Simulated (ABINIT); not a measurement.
# Cu₂O: electron bands

Cuprite (Cu₂O), cubic, space group Pn3̄m (No. 224), a = 4.260 Å. The plot shows bands computed with LDA in ABINIT (a plane-wave cutoff of 1034 eV). Dots are the computed points. Zero is the top of the valence band.

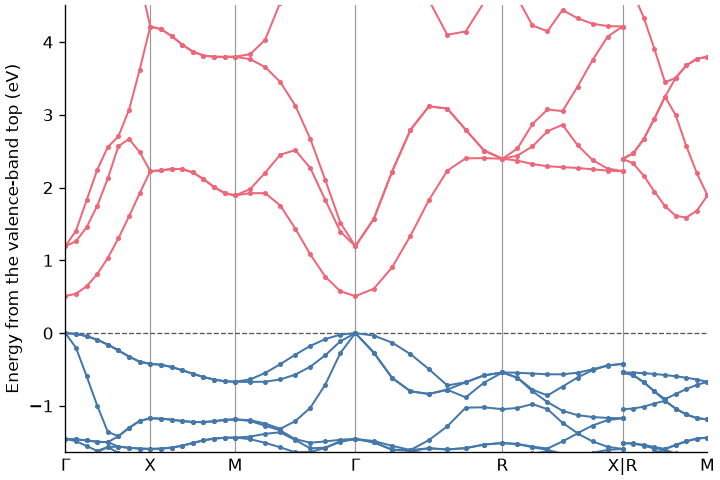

Both band edges lie at Γ on this path. The gap is 0.51 eV and direct on this path, to within 0.01 eV. LDA as a rule gives too small a gap, so the measured one is probably larger.

```
point  highest filled (eV)  lowest empty (eV)  difference (eV)
    Γ                 0.00               0.51             0.51
    X                −0.42               2.23             2.65
    M                −0.67               1.89             2.56
    R                −0.54               2.40             2.94
```

Wall times in the study that this comes from, which may hold more runs than are used here (ABINIT, LDA, Cu2O, 6 atoms, cutoff 38 Ha), all on 4 MPI ranks of Arm Neoverse V2, shared host:

| run | k-mesh | wall time |
| --- | --- | --- |
| SCF | 6×6×6 | 71 s |
| bands | – | 86 s |

Each time is that of one step. Some steps read the files of earlier runs, which need not all be listed here.
